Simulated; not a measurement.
## Run report: Sb$_{2}$Ru, geometry relaxation

Sb$_{2}$Ru (Pnnm, 6 atoms in the cell), computed with DFT r2SCAN, scalar-relativistic, plane waves, PAW, no spin polarisation.

The structure derives from an entry of the Crystallography Open Database. It belongs to a series of runs on one base structure; here: the database's cell, atoms relaxed. Figures and captions count atoms from 1; the log counts them from 0 in places.

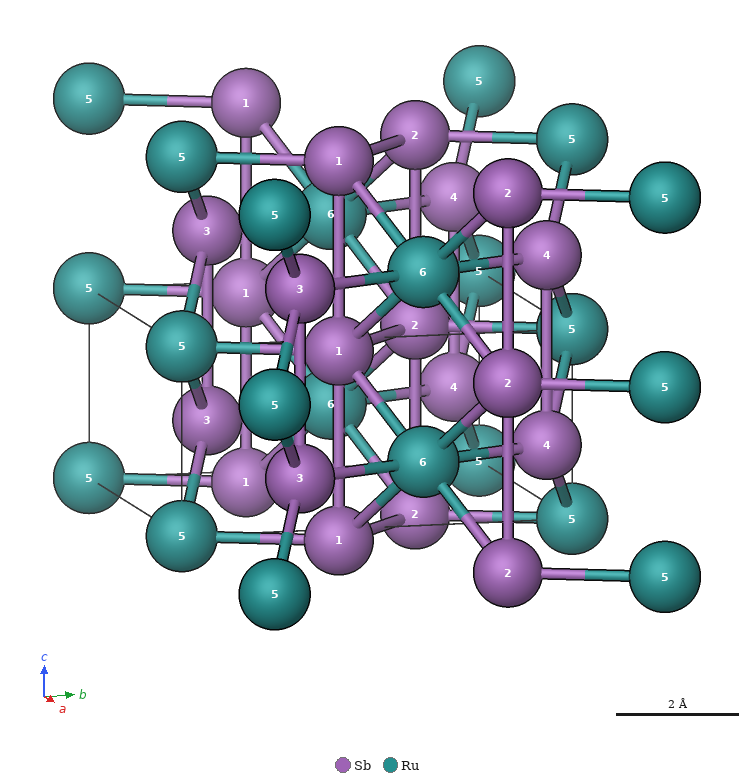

*The starting structure (ball-and-stick view of the cell of the calculation, repeated 2 × 1 × 2, seen slightly off an axis; atoms are numbered from 1 in the order of the input). An atom can appear more than once, as a periodic image.*

Near neighbours in the periodic cell (some may lie outside the picture): Sb has 3 Ru at 2.63 to 2.65 Å and 3 Sb at 2.86 to 3.18 Å; Ru has 6 Sb at 2.63 to 2.65 Å.

Input file:
```yaml
crystal:
  lattice:
    - [5.9514, 0.0, 0.0]
    - [0.0, 6.6743, 0.0]
    - [0.0, 0.0, 3.179]
  atoms:
    - { symbol: Sb, position: [0.1812, 0.359, 0.0] }
    - { symbol: Sb, position: [0.8188, 0.641, 0.0] }
    - { symbol: Sb, position: [0.6812, 0.141, 0.5] }
    - { symbol: Sb, position: [0.3188, 0.859, 0.5] }
    - { symbol: Ru, position: [0.0, 0.0, 0.0] }
    - { symbol: Ru, position: [0.5, 0.5, 0.5] }
basis:
  ecutwfc: 500
kpoints:
  mp_grid: { grid: [6, 6, 12] }
hamiltonian:
  xc: r2scan
scf:
  occupations: { method: gaussian, width: 0.01 }
output:
  forces: true
  stress: true
  eigenvalues: true
relax:
  adjacent_minimum: "off"
  f_tol: 0.01
  max_steps: 40
```

Run as:
```bash
dft run input.yaml --threads 2 --pin off --max-ram 5120MiB --backend cpu --events-out ev --progress --plain --runs-dir out
```

What the program printed:
```
Warning: output.stress: scf.convergence.dr2_threshold = 1e-7 eV (the SCF's general default) is looser than the 6e-10 eV advised for a printed stress (1e-10 eV for each atom of the cell: 6). What an SCF threshold leaves in a stress goes as its square root, and in the free energy as the threshold itself, and one threshold admits the most on a small cell: of the crystals measured, under no hybrid functional and no lock of the moments, on runs that ended without the residual-converged pass, on stresses that held no estimate of that error, the worst erred by over 100 MPa in a component at 1e-7 eV an atom and by under 5 at 1e-10. Every solve of this run answers to scf.convergence.dr2_threshold, and the tensor of one is reported: a single SCF on the reported geometry and on this run's grids (its basis.xc_grid and basis.ecutrho_ratio typed), with scf.convergence.dr2_threshold at 6e-10 eV or tighter, prints it and tightens no other solve. Else set scf.convergence.dr2_threshold to 6e-10 eV or tighter. The threshold is an SCF's pass mark: one that does not reach it within its budget of iterations ends unconverged, or closes short of it on a stop that the run arms, and scf.convergence.dr2_threshold's page says what that costs each kind of run
Engine: dft, x86_64-unknown-linux-gnu
Pseudopotentials: kind: paw
Pseudopotential: Sb, paw, valence charge 15, recommended cutoff 500 eV (meta_gga), Sb.paw
Pseudopotential: Ru, paw, valence charge 16, recommended cutoff 500 eV (meta_gga), Ru.paw
Functional definition: r2SCAN
  parameter k0 = 0.174
  parameter k1 = 0.065
  parameter a1 = 4.9479
  exchange = r2scan_x(k0 = k0, k1 = k1, a1 = a1)
  correlation = r2scan_c
Crystal: 6 atoms, lattice volume = 126.274 Å³
Basis set: ecut = 500 eV, 3203 PW (Γ), exchange–correlation on 180×200×96 points (64 copies of the dense FFT grid, shifted against one another)
Bands: 56, of which v1, the nominal top of the filled ones, is band 46 counted from 1 (45 counted from 0)
Symmetry: 8 space group operations
Space group: Pnnm (ITA 58), of the structure as read, at distance tolerance 5.0e-5 Å
k-points: 112 of 432
Non-local potential: Sb, projectors of the file, l = 0: 2, l = 1: 2, l = 2: 2, l = 3: 2
Non-local potential: Ru, projectors of the file, l = 0: 3, l = 1: 2, l = 2: 2, l = 3: 1
PAW form: soft (Blöchl's): semilocal exchange-correlation on the pseudo side does not see the compensation charge
PAW frozen core: Sb, regenerated for the run's functional (the file was generated under x = pbe(κ = 0.804, μ = 0.2195149727645171), c = pbe(β = 0.06672455060314922))
PAW frozen core: Ru, regenerated for the run's functional (the file was generated under x = pbe(κ = 0.804, μ = 0.2195149727645171), c = pbe(β = 0.06672455060314922))
PAW one-centre angular grid: Sb, 590 points (default); XC on 160 Gauss nodes
PAW one-centre angular grid: Ru, 590 points (default); XC on 160 Gauss nodes
Initial density: superposition of atomic densities (neutral atoms: chi_scale 0, normalization atom), corrected by the library's trained network
Initial wavefunctions: pseudopotential atomic-orbital guess
Functional: x = r2scan, c = r2scan; τ floored in thin density (d = 2e-4 eV/Å³)
SCF iter   1: F=—  HF=-37779.525083 eV  |F-HF|=—  |Δ(HF+E_count)|=         —  Δρ=7.56e-3  dr2=2.91e-2  dr2_τ=5.33e-2  ethr=1.77e-3  ⟨swp⟩=6.5  Hψ=23885  notcnv=0  defer=4
preconditioner: auto → Resta (q_TF=auto, 2.588 Å⁻¹)  ε∞=6.9  [insulator: Δε(μ)=0.180 eV  Ē_g=8.175 eV  σ=0.010 eV  W_gap=1.00  n_scr=38 (ndim 8)  ℏωp=19.8 eV  f_vac=0.000  D(μ)=0.00/eV (n_scr^D=0)  ε∞_Penn≈6.9]
SCF iter   2: F=—  HF=-37779.598578 eV  |F-HF|=—  |Δ(HF+E_count)|=   7.35e-2  Δρ=4.28e-3  dr2=1.42e-2  dr2_τ=5.06e-4  ethr=3.16e-5  ⟨swp⟩=2.4  Hψ=10888  notcnv=0  defer=298
SCF iter   3: F=—  HF=-37779.600196 eV  |F-HF|=—  |Δ(HF+E_count)|=   1.62e-3  Δρ=2.18e-3  dr2=5.15e-3  dr2_τ=5.98e-4  ethr=1.54e-5  ⟨swp⟩=2.0  Hψ=8061  notcnv=0  defer=298
SCF iter   4: F=—  HF=-37779.600385 eV  |F-HF|=—  |Δ(HF+E_count)|=   1.89e-4  Δρ=3.40e-4  dr2=1.13e-4  dr2_τ=9.35e-6  ethr=5.60e-6  ⟨swp⟩=2.1  Hψ=10845  notcnv=0  defer=298
SCF iter   5: F=—  HF=-37779.600455 eV  |F-HF|=—  |Δ(HF+E_count)|=   7.01e-5  Δρ=1.11e-4  dr2=2.41e-5  dr2_τ=9.36e-7  ethr=1.23e-7  ⟨swp⟩=2.0  Hψ=9500  notcnv=0  defer=298
SCF iter   6: F=-37779.600461 eV  HF=-37779.600461 eV  |F-HF|=1.73e-7  |Δ(HF+E_count)|=   5.54e-6  Δρ=2.63e-5  dr2=1.29e-6  dr2_τ=4.88e-8  ethr=2.72e-9  ⟨swp⟩=8.5  Hψ=29387  notcnv=0
SCF 1 converged in 6 iterations: F = -37779.600461 eV  dr2 = 1.29e-6
  greatest PAW one-centre occupation: 0.998 electrons in one spin orbital (limit 2), on the Ru atom at site 4 (counted from 0), in its partial waves of l = 1
relax step   1: F+E_penalty+E_count = -37779.60046081 eV  Δ(F+E_penalty+E_count) = +0.000e0 eV  max|allowed force component| = 4.817e-2 eV/Å  Δτ_max = 0.0000 Å  (6 SCF iters, dr2 threshold 2.50e-6 eV, accepted)
Initial density: handed on by an earlier stage of this run
Initial wavefunctions: those handed on with the density
iter 1 solved again at ethr=1.11e-6 eV; its pass at ethr=3.10e-3 eV (dr2=1.02e-3 eV) is discarded
SCF iter   1: F=—  HF=-37779.579985 eV  |F-HF|=—  |Δ(HF+E_count)|=         —  Δρ=1.39e-3  dr2=9.38e-4  dr2_τ=1.81e-2  ethr=1.11e-6  ⟨swp⟩=2.1  Hψ=19165  notcnv=0  defer=283
preconditioner: auto → Resta (q_TF=auto, 2.588 Å⁻¹)  ε∞=6.9  [insulator: Δε(μ)=0.165 eV  Ē_g=8.162 eV  σ=0.010 eV  W_gap=1.00  n_scr=38 (ndim 8)  ℏωp=19.8 eV  f_vac=0.000  D(μ)=0.00/eV (n_scr^D=0)  ε∞_Penn≈6.9]
SCF iter   2: F=—  HF=-37779.596035 eV  |F-HF|=—  |Δ(HF+E_count)|=   1.60e-2  Δρ=7.73e-4  dr2=3.01e-4  dr2_τ=2.19e-5  ethr=1.02e-6  ⟨swp⟩=3.0  Hψ=12670  notcnv=0  defer=283
SCF iter   3: F=—  HF=-37779.596117 eV  |F-HF|=—  |Δ(HF+E_count)|=   8.26e-5  Δρ=3.88e-4  dr2=9.66e-5  dr2_τ=1.66e-6  ethr=3.28e-7  ⟨swp⟩=1.3  Hψ=6039  notcnv=0  defer=283
SCF iter   4: F=—  HF=-37779.596152 eV  |F-HF|=—  |Δ(HF+E_count)|=   3.46e-5  Δρ=1.15e-4  dr2=2.68e-5  dr2_τ=2.97e-6  ethr=1.05e-7  ⟨swp⟩=2.0  Hψ=8005  notcnv=0  defer=283
SCF iter   5: F=—  HF=-37779.596149 eV  |F-HF|=—  |Δ(HF+E_count)|=   2.71e-6  Δρ=3.39e-5  dr2=1.64e-6  dr2_τ=5.73e-8  ethr=2.92e-8  ⟨swp⟩=2.0  Hψ=7100  notcnv=0  defer=283
SCF iter   6: F=-37779.596150 eV  HF=-37779.596150 eV  |F-HF|=3.63e-8  |Δ(HF+E_count)|=   7.41e-7  Δρ=7.20e-6  dr2=5.22e-8  dr2_τ=2.55e-9  ethr=1.58e-10  ⟨swp⟩=9.6  Hψ=30946  notcnv=0
SCF 2 converged in 6 iterations: F = -37779.596150 eV  dr2 = 5.22e-8
relax step   2: F+E_penalty+E_count = -37779.59615002 eV  Δ(F+E_penalty+E_count) = +4.311e-3 eV  max|allowed force component| = 1.399e-1 eV/Å  Δτ_max = 0.0170 Å  (6 SCF iters, dr2 threshold 1.45e-7 eV, rejected (line search))
SCF iter   1: F=—  HF=-37779.591514 eV  |F-HF|=—  |Δ(HF+E_count)|=         —  Δρ=1.07e-3  dr2=5.30e-4  dr2_τ=1.07e-2  ethr=6.01e-6  ⟨swp⟩=4.1  Hψ=16089  notcnv=0  defer=291
preconditioner: auto → Resta (q_TF=auto, 2.588 Å⁻¹)  ε∞=6.9  [insulator: Δε(μ)=0.170 eV  Ē_g=8.157 eV  σ=0.010 eV  W_gap=1.00  n_scr=38 (ndim 8)  ℏωp=19.8 eV  f_vac=0.000  D(μ)=0.00/eV (n_scr^D=0)  ε∞_Penn≈6.9]
SCF iter   2: F=—  HF=-37779.600870 eV  |F-HF|=—  |Δ(HF+E_count)|=   9.36e-3  Δρ=6.02e-4  dr2=1.89e-4  dr2_τ=1.13e-5  ethr=5.76e-7  ⟨swp⟩=2.7  Hψ=12588  notcnv=0  defer=293
SCF iter   3: F=—  HF=-37779.600916 eV  |F-HF|=—  |Δ(HF+E_count)|=   4.62e-5  Δρ=2.97e-4  dr2=5.96e-5  dr2_τ=2.00e-6  ethr=2.06e-7  ⟨swp⟩=1.4  Hψ=6211  notcnv=0  defer=293
SCF iter   4: F=—  HF=-37779.600942 eV  |F-HF|=—  |Δ(HF+E_count)|=   2.62e-5  Δρ=1.52e-4  dr2=4.76e-5  dr2_τ=4.94e-6  ethr=6.47e-8  ⟨swp⟩=2.0  Hψ=7995  notcnv=0  defer=293
SCF iter   5: F=—  HF=-37779.600937 eV  |F-HF|=—  |Δ(HF+E_count)|=   5.22e-6  Δρ=2.82e-5  dr2=1.07e-6  dr2_τ=2.24e-8  ethr=5.17e-8  ⟨swp⟩=2.0  Hψ=7032  notcnv=0  defer=293
SCF iter   6: F=-37779.600938 eV  HF=-37779.600938 eV  |F-HF|=1.21e-8  |Δ(HF+E_count)|=   5.16e-7  Δρ=6.96e-6  dr2=4.28e-8  dr2_τ=4.52e-9  ethr=1.09e-10  ⟨swp⟩=9.7  Hψ=28519  notcnv=0
SCF 3 converged in 6 iterations: F = -37779.600938 eV  dr2 = 4.28e-8
relax step   3: F+E_penalty+E_count = -37779.60093769 eV  Δ(F+E_penalty+E_count) = -4.769e-4 eV  max|allowed force component| = 1.331e-3 eV/Å  Δτ_max = 0.0040 Å  (6 SCF iters, accepted)
iter 1 solved again at ethr=4.65e-11 eV; its pass at ethr=3.10e-3 eV (dr2=4.28e-8 eV) is discarded
SCF iter   1: F=—  HF=-37779.600938 eV  |F-HF|=—  |Δ(HF+E_count)|=         —  Δρ=6.96e-6  dr2=4.28e-8  dr2_τ=4.51e-9  ethr=4.65e-11  ⟨swp⟩=1.0  Hψ=17696  notcnv=0
preconditioner: auto → Resta (q_TF=auto, 2.588 Å⁻¹)  ε∞=6.9  [insulator: Δε(μ)=0.177 eV  Ē_g=8.156 eV  σ=0.010 eV  W_gap=1.00  n_scr=38 (ndim 8)  ℏωp=19.8 eV  f_vac=0.000  D(μ)=0.00/eV (n_scr^D=0)  ε∞_Penn≈6.9]
SCF iter   2: F=-37779.600938 eV  HF=-37779.600938 eV  |F-HF|=7.05e-9  |Δ(HF+E_count)|=   1.45e-8  Δρ=4.10e-6  dr2=1.74e-8  dr2_τ=8.28e-10  ethr=4.65e-11  ⟨swp⟩=3.7  Hψ=17488  notcnv=0
SCF 4 converged in 2 iterations: F = -37779.600938 eV  dr2 = 1.74e-8
```

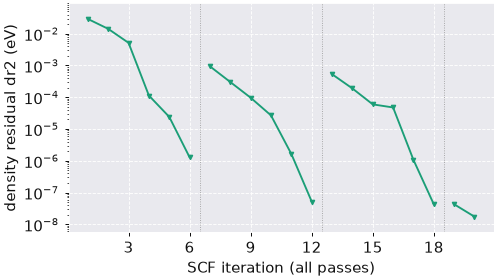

*Convergence of the self-consistent field: density residual dr2 against the SCF iteration. Dotted lines part the SCF passes that the log prints in full.*

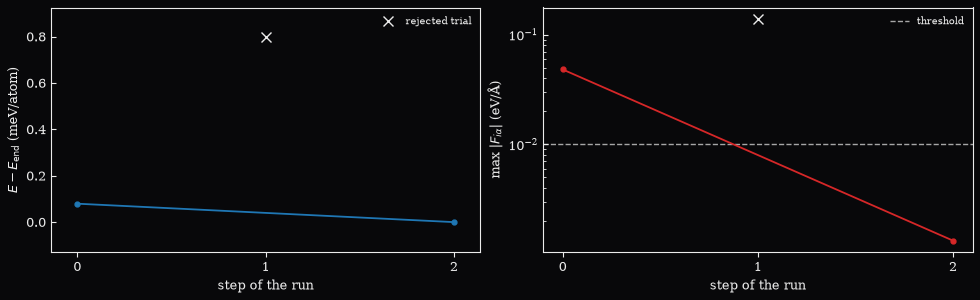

*Progress of the relaxation, step by step (the first geometry is step 0 here and step 1 in the log).*

After 2 geometry steps the energy has fallen by 0.1 meV per atom. Largest force component: 0.048 eV/Å at the start, 0.0013 eV/Å at the end. The line search rejected the trial step at point 1 (counted from 0) and went back. No atom moves by more than 0.005 Å. The cell doesn't change. Among the contacts that change: Sb1–Sb2 2.863 → 2.870 Å. The space group stays Pnnm (No. 58). (Atoms are counted from 1 in the order of the input.)

```
SCF converged after 2 iterations
Free energy (F): -37779.600938 eV
Harris-Foulkes:  -37779.600938 eV  (|F-HF|=7.05e-9)
Internal energy: -37779.600938 eV  (E = F + TS)
E sigma→0 (E₀):  -37779.600938 eV
Fermi energy:    14.598344 eV
--- Per-component energies (eV) ---
  E_band       = -818.148804
  E_kinetic    = 1864.592453
  E_local      = -9020.538000  (includes V_loc(G=0)·N_el)
  E_nonlocal   = 2147.962520
  E_hartree    = 3786.686995
  E_xc         = -880.968820
  E_vxc        = -948.799706  (∫ρ·V_xc dr)
  E_paw        = -25375.184521  (= ΣΔE_a)
  E_vpaw       = -2499.773576  (= ΣTr[D̂ρ^β])
  E_aug_tail   = 0.000178  (compensation charges beyond the density's cutoff)
  E_vtau       = 65.037061  (kinetic-family band-sum trace: ∫τ·v_τ [+ j·A + Jᵃ·Aᵃ] dr)
  E_ewald      = -10303.553979
  E_core_change = 1.402237  (= ΣΔE_core)
  E_smearing   = -0.000000  (= −TS)
  E_closure    = -0.000000  (closes the sum)
  Σ components = -37779.600938   (vs F -37779.600938, Δ=0.00e0)
--- Forces (eV/Å), atoms counted from 1 ---
  atom   1  Sb     0.00134828     0.00005186     0.00000000
  atom   2  Sb    -0.00134828    -0.00005186     0.00000000
  atom   3  Sb     0.00134828    -0.00005186     0.00000000
  atom   4  Sb    -0.00134828     0.00005186     0.00000000
  atom   5  Ru     0.00000000    -0.00000000     0.00000000
  atom   6  Ru     0.00000000     0.00000000     0.00000000
  max |Σ_I F_I| component: 1.26e-29 eV/Å
--- Stress (GPa, compression-positive) ---
        2.657458       0.000000       0.000000
        0.000000       2.664325       0.000000
        0.000000       0.000000       2.992659
  P = ⅓ Tr σ = 2.7715 GPa (27.715 kbar)
--- Band table (eV; the first three rows and the last of 112) ---
  k-point 0: bands = ["-59.7693", "-59.7691", "-29.1319", "-29.1313", "-29.0790", "-29.0781", "-28.8777", "-28.8767", "-15.1997", "-15.1928", "-15.1080", "-15.1062", "-15.0775", "-15.0614", "-15.0298", "-15.0137", "-15.0076", "-14.9940", "-14.9873", "-14.9817", "-14.9765", "-14.9719", "-14.9706", "-14.9669", "-14.9332", "-14.9114", "-14.8929", "-14.8787", "1.5684", "3.7621", "4.7778", "5.1949", "8.4827", "9.1658", "10.5108", "11.0237", "11.3725", "11.7149", "12.0556", "12.5374", "12.6894", "12.7171", "13.2516", "13.7120", "13.7499", "13.7879", "16.4590", "17.1000", "18.2601", "18.7260", "19.4449", "20.1254", "20.4410", "21.6076", "21.9345", "22.8292"]
  k-point 1: bands = ["-59.7688", "-59.7686", "-29.1311", "-29.1306", "-29.0866", "-29.0857", "-28.8770", "-28.8760", "-15.1920", "-15.1852", "-15.0982", "-15.0965", "-15.0808", "-15.0651", "-15.0314", "-15.0165", "-15.0047", "-14.9917", "-14.9895", "-14.9812", "-14.9797", "-14.9765", "-14.9707", "-14.9689", "-14.9323", "-14.9112", "-14.8924", "-14.8789", "1.6787", "3.8587", "4.8586", "5.2642", "8.6078", "9.2695", "10.6100", "10.9255", "11.4522", "11.5868", "12.0278", "12.5586", "12.7992", "12.8318", "13.2355", "13.5844", "13.6703", "13.7711", "16.2160", "16.6139", "18.2662", "18.4912", "18.9026", "20.3175", "20.5450", "20.6334", "20.7469", "23.3451"]
  k-point 2: bands = ["-59.7675", "-59.7673", "-29.1289", "-29.1285", "-29.1072", "-29.1064", "-28.8751", "-28.8742", "-15.1715", "-15.1653", "-15.0895", "-15.0754", "-15.0715", "-15.0701", "-15.0358", "-15.0237", "-14.9962", "-14.9953", "-14.9886", "-14.9848", "-14.9845", "-14.9809", "-14.9800", "-14.9685", "-14.9298", "-14.9107", "-14.8911", "-14.8797", "2.0073", "4.1414", "5.0960", "5.4663", "8.9673", "9.5775", "10.6828", "10.8603", "11.3357", "11.7011", "11.7840", "12.5757", "12.9703", "13.0465", "13.1577", "13.3022", "13.4913", "13.6960", "15.1665", "16.5051", "16.9597", "17.9459", "18.9453", "19.3937", "19.4693", "20.3500", "21.1458", "22.0266"]
  k-point 111: bands = ["-59.7619", "-59.7619", "-29.1908", "-29.1908", "-29.1200", "-29.1200", "-28.8668", "-28.8668", "-15.1173", "-15.1173", "-15.1001", "-15.1001", "-15.0636", "-15.0636", "-15.0251", "-15.0251", "-15.0110", "-15.0110", "-14.9727", "-14.9727", "-14.9628", "-14.9628", "-14.9358", "-14.9358", "-14.9137", "-14.9137", "-14.8892", "-14.8892", "5.0571", "5.0571", "6.7871", "6.7871", "8.9624", "8.9624", "9.2396", "9.2396", "11.2696", "11.2696", "11.5688", "11.5688", "12.6878", "12.6878", "12.8198", "12.8198", "14.5099", "14.5099", "15.3140", "15.3140", "17.1308", "17.1308", "18.1350", "18.1350", "19.2954", "19.2954", "20.3953", "20.3953"]
--- Relaxed structure (3 steps of the walk, 2 accepted, 0 SCFs on fresh bases) ---
  F+E_penalty+E_count = -37779.60093769 eV   max|allowed force component| = 1.331e-3 eV/Å
  atoms:
    - { symbol: Sb, position: [0.1817153027749912, 0.3586241072093489, 0.0] }
    - { symbol: Sb, position: [0.8182846972250086, 0.6413758927906511, 0.0] }
    - { symbol: Sb, position: [0.6817153027749913, 0.14137589279065105, 0.5] }
    - { symbol: Sb, position: [0.3182846972250088, 0.858624107209349, 0.5] }
    - { symbol: Ru, position: [1.2145065838687866e-20, 1.0829621807885017e-20, 0.0] }
    - { symbol: Ru, position: [0.5, 0.5, 0.5] }
```

Trajectory as extended XYZ (Å, eV, eV/Å), 3 frames, from step=1 to step=3:
```
6
Lattice="5.9514 0.0000 0.0000 0.0000 6.6743 0.0000 0.0000 0.0000 3.1790" Properties=species:S:1:pos:R:3:forces:R:3 step=1 energy=-37779.60046
Sb    1.0784    2.3961    0.0000    0.0482  -0.0348   0.0000
Sb    4.8730    4.2782    0.0000   -0.0482   0.0348   0.0000
Sb    4.0541    0.9411    1.5895    0.0482   0.0348   0.0000
Sb    1.8973    5.7332    1.5895   -0.0482  -0.0348   0.0000
Ru    0.0000    0.0000    0.0000    0.0000   0.0000   0.0000
Ru    2.9757    3.3371    1.5895    0.0000   0.0000   0.0000
6
Lattice="5.9514 0.0000 0.0000 0.0000 6.6743 0.0000 0.0000 0.0000 3.1790" Properties=species:S:1:pos:R:3:forces:R:3 step=2 energy=-37779.59615 accepted=F
Sb    1.0911    2.3848    0.0000   -0.1399   0.1161   0.0000
Sb    4.8603    4.2895    0.0000    0.1399  -0.1161   0.0000
Sb    4.0668    0.9524    1.5895   -0.1399  -0.1161   0.0000
Sb    1.8846    5.7219    1.5895    0.1399   0.1161   0.0000
Ru    0.0000    0.0000    0.0000    0.0000   0.0000   0.0000
Ru    2.9757    3.3371    1.5895    0.0000   0.0000   0.0000
6
Lattice="5.9514 0.0000 0.0000 0.0000 6.6743 0.0000 0.0000 0.0000 3.1790" Properties=species:S:1:pos:R:3:forces:R:3 step=3 energy=-37779.60094
Sb    1.0815    2.3936    0.0000    0.0013   0.0001   0.0000
Sb    4.8699    4.2807    0.0000   -0.0013  -0.0001   0.0000
Sb    4.0572    0.9436    1.5895    0.0013  -0.0001   0.0000
Sb    1.8942    5.7307    1.5895   -0.0013   0.0001   0.0000
Ru    0.0000    0.0000    0.0000    0.0000   0.0000   0.0000
Ru    2.9757    3.3371    1.5895    0.0000   0.0000   0.0000
```

Summary:

| quantity | value |
| --- | --- |
| outcome | converged |
| space group (tolerance 0.01 Å) | Pnnm (58) |
| electrons treated | 92 |
| free energy | −37779.6009 eV |
| Fermi energy | 14.598 eV |
| gap on the k-point mesh | 0.18 eV |
| pressure | 2.77 GPa |
| final volume | 126.27 Å³ |
| largest force (length of the vector) at the end | 0.001 eV/Å |
| final cell | a = 5.951 Å, b = 6.674 Å, c = 3.179 Å, α = 90.00°, β = 90.00°, γ = 90.00° |
| hardware | 2 threads of Oxide Virtual Turin-like (Zen 5), 32 GiB of memory available, shared host |
| wall time | 2.9 min (CPU time 5.7 min) |
| peak memory | 1.1 GiB |

Remarks:

Warnings of the run: the SCF threshold is looser than advised for the printed stress.
